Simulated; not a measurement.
# InGaP2: random displacements

The task, for InGaP2: see what random moves of the atoms cost.

Computed with an electronic-structure code (DFT r2SCAN, scalar-relativistic, plane waves, PAW, unless a step's input says otherwise).

## 1. The system as given

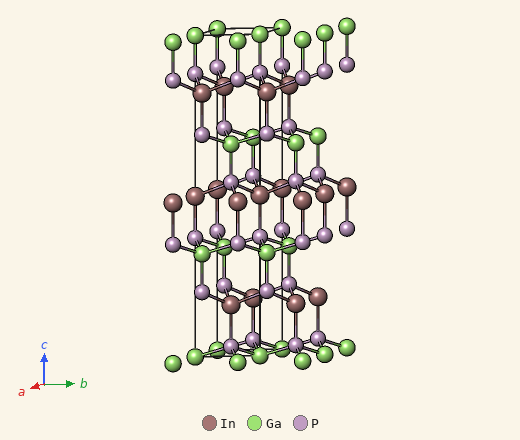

Start, viewed slightly off an axis; indium brown, gallium green, phosphorus pink. 2×2×1 cells are drawn. Atoms on the faces are drawn again on the opposite ones. The cell drawn here is the conventional one.

Structure file:

```
In Ga P
1.0
     2.02737    1.17050    6.63434
    -2.02737    1.17050    6.63434
     0.00000   -2.34101    6.63434
In Ga P
1 1 2
Direct
  0.50025 0.50025 0.50025
  0.00022 0.00022 0.00022
  0.11958 0.11958 0.11958
  0.62996 0.62996 0.62996
```

It goes back to an entry of the Materials Project, which need not be the stable form.

No relaxation comes first: the listed cell is the starting point.

## 2. Zero of energy

The reference gives a free energy of -10922.0414 eV, pressure -1.94 GPa, largest force 0.049 eV/Å and gap on the mesh 0.95 eV. It was computed beforehand with the settings of the runs below.

## 3. The scan: random displacements

All atoms are moved at random with no net shift, in some cells together with a random strain.

## 4. rms move = 0.068 Å

input.yaml

```yaml
crystal:
  lattice:
    - [1.9771240997, 0.9775441846, 6.4018356487]
    - [-1.9868785005, 1.1403970397, 6.3760841812]
    - [0.1361575092, -2.2686744505, 6.4155539266]
  atoms:
    - { symbol: In, position: [0.5048876932, 0.4967606234, 0.498689019] }
    - { symbol: Ga, position: [-0.0041850478, 0.0207668154, -0.0214632907] }
    - { symbol: P, position: [0.1074220854, 0.121071155, 0.1361896589] }
    - { symbol: P, position: [0.6418742692, 0.6114004061, 0.6365836127] }
basis:
  ecutwfc: 500
kpoints:
  mp_grid: { grid: [12, 12, 12] }
hamiltonian:
  xc: r2scan
scf:
  occupations: { method: gaussian, width: 0.05 }
output:
  forces: true
  stress: true
  eigenvalues: true
```

Launch:

```
dft run input.yaml --threads 2 --pin off --max-ram 5120MiB --backend cpu --events-out ev --progress --plain --runs-dir out
```

What it wrote, cut to the lines that bear on the results:

```text
Warning: RAYON_NUM_THREADS=2 ignored (pool sized by the plan → 2); use --threads N
[...]
Pseudopotentials: kind: paw
Pseudopotential: In, paw, valence charge 13, recommended cutoff 500 eV (meta_gga), In.paw
Pseudopotential: Ga, paw, valence charge 13, recommended cutoff 500 eV (meta_gga), Ga.paw
Pseudopotential: P, paw, valence charge 5, recommended cutoff 500 eV (meta_gga), P.paw
Functional definition: r2SCAN
[...]
Crystal: 4 atoms, lattice volume = 84.237 Å³
Basis set: ecut = 500 eV, 2149 PW (Γ), FFT grids on a1−a3, −a1+a2, a1, exchange–correlation on 120×120×200 points (64 copies of the dense FFT grid, shifted against one another)
Bands: 22, of which v1, the nominal top of the filled ones, is band 18 counted from 1 (17 counted from 0)
Symmetry: 1 space group operations
Space group: P1 (ITA 1), of the structure as read, at distance tolerance 4.4e-5 Å
k-points: 868 of 1728 (time reversal used)
[...]
SCF iter   1: F=—  HF=-10921.537200 eV  |F-HF|=—  |Δ(HF+E_count)|=         —  Δρ=7.78e-3  dr2=3.43e-2  dr2_τ=2.72e-2  ethr=1.77e-3  ⟨swp⟩=6.6  Hψ=105689  notcnv=0
[...]
SCF iter   7: F=-10921.561887 eV  HF=-10921.561887 eV  |F-HF|=8.23e-9  |Δ(HF+E_count)|=   1.66e-7  Δρ=3.99e-6  dr2=1.60e-8  dr2_τ=1.19e-9  ethr=2.78e-10  ⟨swp⟩=8.2  Hψ=100996  notcnv=0
[...]
SCF converged after 7 iterations
Free energy (F): -10921.561887 eV
[...]
E sigma→0 (E₀):  -10921.561887 eV
Fermi energy:    8.695288 eV
[...]
--- Forces (eV/Å), atoms counted from 1 ---
  atom   1  In    -1.78150301    -0.31387258     0.62963677
  atom   2  Ga     0.59796578    -0.68205129     0.61663997
  atom   3  P      1.80290754     0.38470454    -1.24231066
  atom   4  P     -0.61935571     0.61121410    -0.00396835
[...]
--- Stress (GPa, compression-positive) ---
        9.423345       7.097104      -3.687791
        7.097105      10.435754       0.107070
       -3.687791       0.107070       6.479928
  P = ⅓ Tr σ = 8.7797 GPa (87.797 kbar)
--- Band table (eV; the first three rows and the last of 868) ---
  k-point 0: bands = ["-7.4562", "-7.3855", "-7.3641", "-7.2832", "-7.2709", "-7.1462", "-7.0114", "-6.9702", "-6.7751", "-6.7519", "-5.1842", "-2.9826", "1.1754", "6.0311", "7.0409", "7.6271", "7.9268", "8.3021", "9.2445", "10.2082", "11.7830", "12.1839"]
[...]
```

Run time: 5 min. Hardware: 2 threads of Intel Xeon at 2.50GHz (Skylake/Cascade Lake), shared host; peak memory 1.9 GiB.

## 5. Point rms move = 0.067 Å

input.yaml

```yaml
crystal:
  lattice:
    - [2.0273717651, 1.1705036343, 6.6343427726]
    - [-2.0273717651, 1.1705036343, 6.6343427726]
    - [0.0, -2.3410072687, 6.6343427726]
  atoms:
    - { symbol: In, position: [0.4993467547, 0.5127290064, 0.4947430344] }
    - { symbol: Ga, position: [-0.0032785721, -0.0019816526, 0.0109066658] }
    - { symbol: P, position: [0.1341118756, 0.0961644603, 0.1188000359] }
    - { symbol: P, position: [0.6198189417, 0.643087186, 0.6255492639] }
basis:
  ecutwfc: 500
kpoints:
  mp_grid: { grid: [12, 12, 12] }
hamiltonian:
  xc: r2scan
scf:
  occupations: { method: gaussian, width: 0.05 }
output:
  forces: true
  stress: true
  eigenvalues: true
```

Launch:

```
dft run input.yaml --threads 2 --pin off --max-ram 5120MiB --backend cpu --events-out ev --progress --plain --runs-dir out
```

What it wrote, cut to the lines that bear on the results:

```text
[...]
SCF converged after 7 iterations
Free energy (F): -10921.921841 eV
[...]
E sigma→0 (E₀):  -10921.921841 eV
Fermi energy:    7.061690 eV
[...]
--- Forces (eV/Å), atoms counted from 1 ---
  atom   1  In     0.78633825    -0.32425069    -0.54182578
  atom   2  Ga    -0.22100901     0.27589625    -0.72175232
  atom   3  P     -0.87275079     0.33793334     1.05264952
  atom   4  P      0.30741751    -0.28957751     0.21092597
[...]
--- Stress (GPa, compression-positive) ---
       -2.552422      -0.903210       0.816264
       -0.903210      -2.985768      -0.235985
        0.816265      -0.235986       0.674559
  P = ⅓ Tr σ = -1.6212 GPa (-16.212 kbar)
--- Band table (eV; the first three rows and the last of 868) ---
  k-point 0: bands = ["-8.7525", "-8.6607", "-8.6533", "-8.5971", "-8.5887", "-8.2943", "-8.2339", "-8.1915", "-8.0752", "-8.0727", "-5.8508", "-3.8822", "-0.0379", "5.1413", "5.3146", "6.0620", "6.4806", "6.6751", "7.4482", "8.5343", "10.3913", "10.6647"]
[...]
```

Run time: 6.1 min. Hardware: 2 threads of Intel Xeon at 2.50GHz (Skylake/Cascade Lake), shared host; peak memory 2.1 GiB.

## 6. At rms move = 0.212 Å

input.yaml

```yaml
crystal:
  lattice:
    - [2.0273717651, 1.1705036343, 6.6343427726]
    - [-2.0273717651, 1.1705036343, 6.6343427726]
    - [0.0, -2.3410072687, 6.6343427726]
  atoms:
    - { symbol: In, position: [0.5404297437, 0.5005216621, 0.4694613863] }
    - { symbol: Ga, position: [0.0539402775, -0.0782479847, 0.0248291713] }
    - { symbol: P, position: [0.0538164423, 0.171752326, 0.1335595056] }
    - { symbol: P, position: [0.6018125365, 0.6559729966, 0.6221489368] }
basis:
  ecutwfc: 500
kpoints:
  mp_grid: { grid: [12, 12, 12] }
hamiltonian:
  xc: r2scan
scf:
  occupations: { method: gaussian, width: 0.05 }
output:
  forces: true
  stress: true
  eigenvalues: true
```

Launch:

```
dft run input.yaml --threads 2 --pin off --max-ram 5120MiB --backend cpu --events-out ev --progress --plain --runs-dir out
```

What it wrote, cut to the lines that bear on the results:

```text
Warning: RAYON_NUM_THREADS=2 ignored (pool sized by the plan → 2); use --threads N
[...]
[... 5 set-up lines as earlier in the session ...]
[...]
Crystal: 4 atoms, lattice volume = 94.462 Å³
Basis set: ecut = 500 eV, 2437 PW (Γ), FFT grids on a1−a3, a2−a3, a3, exchange–correlation on 120×120×216 points (64 copies of the dense FFT grid, shifted against one another)
Bands: 22, of which v1, the nominal top of the filled ones, is band 18 counted from 1 (17 counted from 0)
[... 1 set-up line as earlier in the session ...]
Space group: P1 (ITA 1), of the structure as read, at distance tolerance 4.6e-5 Å
k-points: 868 of 1728 (time reversal used)
[...]
SCF iter   1: F=—  HF=-10920.834286 eV  |F-HF|=—  |Δ(HF+E_count)|=         —  Δρ=7.65e-3  dr2=3.91e-2  dr2_τ=2.09e-2  ethr=1.77e-3  ⟨swp⟩=6.3  Hψ=102769  notcnv=0
[...]
SCF iter   7: F=-10920.846050 eV  HF=-10920.846050 eV  |F-HF|=1.67e-8  |Δ(HF+E_count)|=   9.00e-8  Δρ=5.69e-6  dr2=3.31e-8  dr2_τ=2.43e-9  ethr=2.78e-10  ⟨swp⟩=8.8  Hψ=104344  notcnv=0
[...]
SCF converged after 7 iterations
Free energy (F): -10920.846050 eV
[...]
E sigma→0 (E₀):  -10920.846050 eV
Fermi energy:    7.078859 eV
[...]
--- Forces (eV/Å), atoms counted from 1 ---
  atom   1  In    -3.66643076    -2.16684747     0.23747351
  atom   2  Ga    -2.23998089    -0.36616156     0.83506728
  atom   3  P      4.05669352     2.20206418    -1.48735551
  atom   4  P      1.84975362     0.33095902     0.41480723
[...]
--- Stress (GPa, compression-positive) ---
        5.011248       5.759837      -5.579705
        5.759838      -0.931138      -3.547542
       -5.579707      -3.547542       1.380066
  P = ⅓ Tr σ = 1.8201 GPa (18.201 kbar)
--- Band table (eV; the first three rows and the last of 868) ---
[... band rows left out ...]
[...]
```

It took 6 min on 2 threads of Intel Xeon at 2.50GHz (Skylake/Cascade Lake), shared host; peak memory 2.1 GiB.

## 7. Point rms move = 0.285 Å

input.yaml

```yaml
crystal:
  lattice:
    - [2.0156480997, 1.1348976532, 6.6055465554]
    - [-2.0374301425, 1.1340030962, 6.6123607015]
    - [-0.0116657305, -2.3784499456, 6.6282815011]
  atoms:
    - { symbol: In, position: [0.4482377329, 0.5236071816, 0.4752681007] }
    - { symbol: Ga, position: [-0.0443217446, 0.0154565642, 0.0337323006] }
    - { symbol: P, position: [0.1689904478, 0.064273555, 0.1324926665] }
    - { symbol: P, position: [0.677092564, 0.6466616992, 0.6085059322] }
basis:
  ecutwfc: 500
kpoints:
  mp_grid: { grid: [12, 12, 12] }
hamiltonian:
  xc: r2scan
scf:
  occupations: { method: gaussian, width: 0.05 }
output:
  forces: true
  stress: true
  eigenvalues: true
```

Launch:

```
dft run input.yaml --threads 2 --pin off --max-ram 5120MiB --backend cpu --events-out ev --progress --plain --runs-dir out
```

What it wrote, cut to the lines that bear on the results:

```text
Warning: RAYON_NUM_THREADS=2 ignored (pool sized by the plan → 2); use --threads N
[...]
[... 5 set-up lines as earlier in the session ...]
[...]
Crystal: 4 atoms, lattice volume = 94.187 Å³
Basis set: ecut = 500 eV, 2431 PW (Γ), FFT grids on a1−a2, a2−a3, a1, exchange–correlation on 120×120×216 points (64 copies of the dense FFT grid, shifted against one another)
Bands: 22, of which v1, the nominal top of the filled ones, is band 18 counted from 1 (17 counted from 0)
[... 1 set-up line as earlier in the session ...]
Space group: P1 (ITA 1), of the structure as read, at distance tolerance 4.5e-5 Å
k-points: 868 of 1728 (time reversal used)
[...]
SCF iter   1: F=—  HF=-10919.500444 eV  |F-HF|=—  |Δ(HF+E_count)|=         —  Δρ=7.34e-3  dr2=3.05e-2  dr2_τ=2.80e-2  ethr=1.77e-3  ⟨swp⟩=7.0  Hψ=108496  notcnv=0
[...]
SCF iter   7: F=-10919.521984 eV  HF=-10919.521984 eV  |F-HF|=7.55e-9  |Δ(HF+E_count)|=   7.72e-8  Δρ=5.62e-6  dr2=4.04e-8  dr2_τ=2.44e-9  ethr=2.78e-10  ⟨swp⟩=8.8  Hψ=103785  notcnv=0
[...]
SCF converged after 7 iterations
Free energy (F): -10919.521984 eV
[...]
E sigma→0 (E₀):  -10919.521984 eV
Fermi energy:    7.107571 eV
[...]
--- Forces (eV/Å), atoms counted from 1 ---
  atom   1  In     6.86096221    -3.64940887     3.32277187
  atom   2  Ga     0.91073958     2.59927740     0.46241791
  atom   3  P     -6.99287865     3.79187703    -1.71207235
  atom   4  P     -0.77887720    -2.74175724    -2.07315706
[...]
--- Stress (GPa, compression-positive) ---
       11.892691     -11.997135       5.259810
      -11.997134      10.804242      -1.092025
        5.259813      -1.092028       0.420498
  P = ⅓ Tr σ = 7.7058 GPa (77.058 kbar)
--- Band table (eV; the first three rows and the last of 868) ---
[... band rows left out ...]
[...]
```

It took 6.2 min on 2 threads of Intel Xeon at 2.50GHz (Skylake/Cascade Lake), shared host; peak memory 2 GiB.

## 8. rms move = 0.117 Å

input.yaml

```yaml
crystal:
  lattice:
    - [2.0273717651, 1.1705036343, 6.6343427726]
    - [-2.0273717651, 1.1705036343, 6.6343427726]
    - [0.0, -2.3410072687, 6.6343427726]
  atoms:
    - { symbol: In, position: [0.5098999275, 0.4938305766, 0.4777970634] }
    - { symbol: Ga, position: [0.0008308654, -0.0001681123, 0.0156292642] }
    - { symbol: P, position: [0.098251074, 0.108601101, 0.1462523118] }
    - { symbol: P, position: [0.6410171331, 0.6477354347, 0.6103203607] }
basis:
  ecutwfc: 500
kpoints:
  mp_grid: { grid: [12, 12, 12] }
hamiltonian:
  xc: r2scan
scf:
  occupations: { method: gaussian, width: 0.05 }
output:
  forces: true
  stress: true
  eigenvalues: true
```

Launch:

```
dft run input.yaml --threads 2 --pin off --max-ram 5120MiB --backend cpu --events-out ev --progress --plain --runs-dir out
```

What it wrote:

```text
Warning: RAYON_NUM_THREADS=2 ignored (pool sized by the plan → 2); use --threads N
basis.fft_grid_basis auto: the FFT boxes are laid along the combinations [[1, 0, -1], [0, 1, -1], [0, 0, 1]] of the cell's own vectors, 4.055, 4.055 and 7.035 Å long. The dense box has 30×30×54 points. Along the cell's own vectors, as sized, it would have 54×54×54, 3.24 times as many. basis.fft_grid_basis: typed keeps the cell's own vectors: state it where this run's energies or levels are differenced outside the engine with another run's, or held beside a run that keeps those vectors.
Engine: dft, x86_64-unknown-linux-gnu
[... 5 set-up lines as earlier in the session ...]
  parameter k0 = 0.174
  parameter k1 = 0.065
  parameter a1 = 4.9479
  exchange = r2scan_x(k0 = k0, k1 = k1, a1 = a1)
  correlation = r2scan_c
Crystal: 4 atoms, lattice volume = 94.462 Å³
Basis set: ecut = 500 eV, 2437 PW (Γ), FFT grids on a1−a3, a2−a3, a3, exchange–correlation on 120×120×216 points (64 copies of the dense FFT grid, shifted against one another)
Bands: 22, of which v1, the nominal top of the filled ones, is band 18 counted from 1 (17 counted from 0)
[... 2 set-up lines as earlier in the session ...]
k-points: 868 of 1728 (time reversal used)
Non-local potential: In, projectors of the file, l = 0: 2, l = 1: 2, l = 2: 2, l = 3: 2
Non-local potential: Ga, projectors of the file, l = 0: 2, l = 1: 2, l = 2: 3, l = 3: 1
Non-local potential: P, projectors of the file, l = 0: 2, l = 1: 2, l = 2: 2
PAW form: soft (Blöchl's): semilocal exchange-correlation on the pseudo side does not see the compensation charge
PAW frozen core: In, regenerated for the run's functional (the file was generated under x = pbe(κ = 0.804, μ = 0.2195149727645171), c = pbe(β = 0.06672455060314922))
PAW frozen core: Ga, regenerated for the run's functional (the file was generated under x = pbe(κ = 0.804, μ = 0.2195149727645171), c = pbe(β = 0.06672455060314922))
PAW frozen core: P, regenerated for the run's functional (the file was generated under x = pbe(κ = 0.804, μ = 0.2195149727645171), c = pbe(β = 0.06672455060314922))
PAW one-centre angular grid: In, 590 points (default); XC on 289 of its mesh's 2783 points in the sphere
PAW one-centre angular grid: Ga, 590 points (default); XC on 160 Gauss nodes
PAW one-centre angular grid: P, 302 points (default); XC on 160 Gauss nodes
Initial density: superposition of atomic densities (neutral atoms: chi_scale 0, normalization atom), corrected by the library's trained network
Initial wavefunctions: pseudopotential atomic-orbital guess
Functional: x = r2scan, c = r2scan; τ floored in thin density (d = 2e-4 eV/Å³)
SCF iter   1: F=—  HF=-10921.638085 eV  |F-HF|=—  |Δ(HF+E_count)|=         —  Δρ=7.63e-3  dr2=3.47e-2  dr2_τ=1.84e-2  ethr=1.77e-3  ⟨swp⟩=6.5  Hψ=103925  notcnv=0
preconditioner: auto → Resta (q_TF=auto, 2.323 Å⁻¹)  ε∞=3.6  [insulator: Δε(μ)=1.102 eV  Ē_g=14.240 eV  σ=0.050 eV  W_gap=1.00  n_scr=22 (ndim 8)  ℏωp=22.9 eV  f_vac=0.025  D(μ)=0.00/eV (n_scr^D=0)  ε∞_Penn≈3.6]
SCF iter   2: F=—  HF=-10921.651966 eV  |F-HF|=—  |Δ(HF+E_count)|=   1.39e-2  Δρ=2.33e-3  dr2=3.34e-3  dr2_τ=1.87e-4  ethr=9.64e-5  ⟨swp⟩=2.5  Hψ=45974  notcnv=0
SCF iter   3: F=—  HF=-10921.651560 eV  |F-HF|=—  |Δ(HF+E_count)|=   4.06e-4  Δρ=1.65e-3  dr2=1.40e-3  dr2_τ=2.72e-5  ethr=9.27e-6  ⟨swp⟩=2.0  Hψ=34348  notcnv=0
SCF iter   4: F=—  HF=-10921.651704 eV  |F-HF|=—  |Δ(HF+E_count)|=   1.44e-4  Δρ=4.47e-4  dr2=1.50e-4  dr2_τ=2.78e-6  ethr=3.89e-6  ⟨swp⟩=2.1  Hψ=34279  notcnv=0
SCF iter   5: F=—  HF=-10921.651730 eV  |F-HF|=—  |Δ(HF+E_count)|=   2.51e-5  Δρ=7.64e-5  dr2=8.22e-6  dr2_τ=3.32e-7  ethr=4.17e-7  ⟨swp⟩=2.6  Hψ=35378  notcnv=0
SCF iter   6: F=—  HF=-10921.651734 eV  |F-HF|=—  |Δ(HF+E_count)|=   4.88e-6  Δρ=1.89e-5  dr2=8.87e-7  dr2_τ=2.49e-8  ethr=2.28e-8  ⟨swp⟩=3.0  Hψ=37010  notcnv=0
SCF iter   7: F=-10921.651735 eV  HF=-10921.651735 eV  |F-HF|=1.10e-8  |Δ(HF+E_count)|=   1.59e-7  Δρ=5.26e-6  dr2=3.59e-8  dr2_τ=2.05e-9  ethr=2.78e-10  ⟨swp⟩=5.5  Hψ=107617  notcnv=0
SCF 1 converged in 7 iterations: F = -10921.651735 eV  dr2 = 3.59e-8
SCF converged after 7 iterations
Free energy (F): -10921.651735 eV
Harris-Foulkes:  -10921.651735 eV  (|F-HF|=1.10e-8)
Internal energy: -10921.651735 eV  (E = F + TS)
E sigma→0 (E₀):  -10921.651735 eV
Fermi energy:    7.064447 eV
--- Per-component energies (eV) ---
  E_band       = -145.748348
  E_kinetic    = 497.273557
  E_local      = -3712.859122  (includes V_loc(G=0)·N_el)
  E_nonlocal   = 862.126332
  E_hartree    = 1621.049486
  E_xc         = -379.190383
  E_vxc        = -294.982209  (∫ρ·V_xc dr)
  E_paw        = -7341.280785  (= ΣΔE_a)
  E_vpaw       = -755.644557  (= ΣTr[D̂ρ^β])
  E_aug_tail   = -0.000032  (compensation charges beyond the density's cutoff)
  E_vtau       = 16.239968  (kinetic-family band-sum trace: ∫τ·v_τ [+ j·A + Jᵃ·Aᵃ] dr)
  E_ewald      = -2468.901580
  E_core_change = 0.130792  (= ΣΔE_core)
  E_smearing   = -0.000000  (= −TS)
  E_closure    = 0.000000  (closes the sum)
  Σ components = -10921.651735   (vs F -10921.651735, Δ=0.00e0)
--- Forces (eV/Å), atoms counted from 1 ---
  atom   1  In    -0.76120285    -1.25654274     1.52296903
  atom   2  Ga    -0.08077302     0.81359405    -1.56295556
  atom   3  P      0.74974389     1.36465718     0.79217841
  atom   4  P      0.09223796    -0.92171146    -0.75220799
  max |Σ_I F_I| component: 1.61e-5 eV/Å
--- Stress (GPa, compression-positive) ---
        1.498965       1.037976      -0.873923
        1.037976      -2.030802      -0.567995
       -0.873923      -0.567996       0.622322
  P = ⅓ Tr σ = 0.0302 GPa (0.302 kbar)
--- Band table (eV; the first three rows and the last of 868) ---
  k-point 0: bands = ["-8.6765", "-8.5581", "-8.5150", "-8.4993", "-8.4739", "-8.4393", "-8.4313", "-8.4102", "-8.3032", "-8.2999", "-5.9606", "-3.9532", "0.2352", "5.0980", "5.2315", "6.2705", "6.4371", "6.4827", "7.6462", "8.2531", "10.4398", "10.4890"]
  k-point 1: bands = ["-8.6814", "-8.5564", "-8.5177", "-8.5010", "-8.4718", "-8.4364", "-8.4308", "-8.4066", "-8.3050", "-8.3002", "-5.8842", "-3.9023", "0.2767", "4.6404", "5.0675", "5.6822", "6.2607", "6.3324", "8.2074", "8.7094", "10.3928", "10.6926"]
  k-point 2: bands = ["-8.6962", "-8.5543", "-8.5204", "-8.5045", "-8.4660", "-8.4335", "-8.4298", "-8.3940", "-8.3119", "-8.2980", "-5.6607", "-3.7587", "0.3741", "3.7274", "4.5152", "4.8512", "5.9074", "6.0222", "8.9453", "9.3326", "10.1319", "11.2184"]
  k-point 867: bands = ["-8.6668", "-8.5615", "-8.5116", "-8.5037", "-8.4774", "-8.4367", "-8.4335", "-8.4138", "-8.3047", "-8.3015", "-5.5908", "-4.7070", "2.1080", "3.3682", "5.2750", "5.3623", "6.1034", "6.1907", "8.1967", "8.8255", "10.8658", "11.1390"]
```

Run time: 6.2 min. Hardware: 2 threads of Intel Xeon at 2.50GHz (Skylake/Cascade Lake), shared host.

The SCF converged, but the job hit its time limit in the analysis after it, so its record is incomplete and it isn't used below.

## 9. Results of the scan

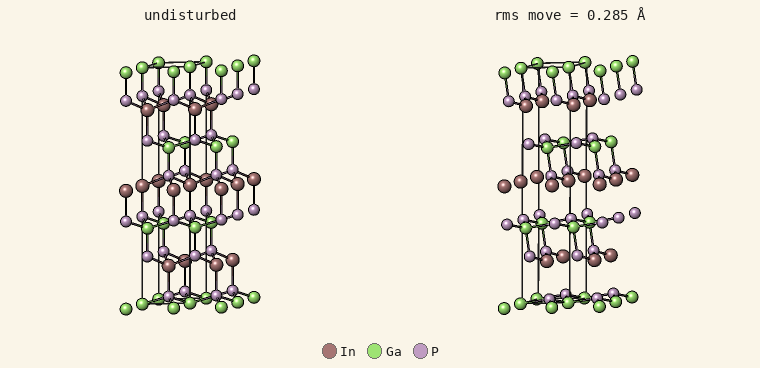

The undisturbed cell and the costliest point of the scan, at one scale, with neighbouring cells.

The scan, with free energies counted from the undisturbed cell:

```tsv
rms move (Å)	ΔE (meV/atom)	largest force (eV/Å)	shortest distance (Å)	pressure (GPa)	gap on the mesh (eV)
0.000	0.0	0.05	2.38	-1.9	0.95
0.067	29.9	1.41	2.28	-1.6	0.77
0.068	119.9	2.22	2.30	8.8	0.79
0.212	298.8	4.85	2.22	1.8	0.30
0.285	629.8	8.45	2.07	7.7	0.44
```

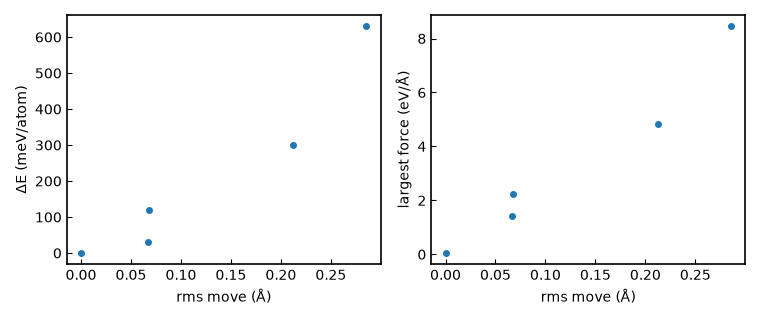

ΔE and largest force along the scan.

## 10. Results

| quantity | value |
| --- | --- |
| costliest cell | 629.8 meV/atom at an rms move of 0.285 Å |

In words: The cost runs from 29.9 to 629.8 meV/atom. Energy over the square of the rms move lies between 6.6 and 26.1 eV/Å² per atom; a harmonic solid under isotropic random moves would keep it roughly constant, while strain and close contacts change it. The gap on the mesh stays between 0.30 and 0.95 eV.

Spin-orbit coupling is left out, though the cell holds In; it can move the gap.
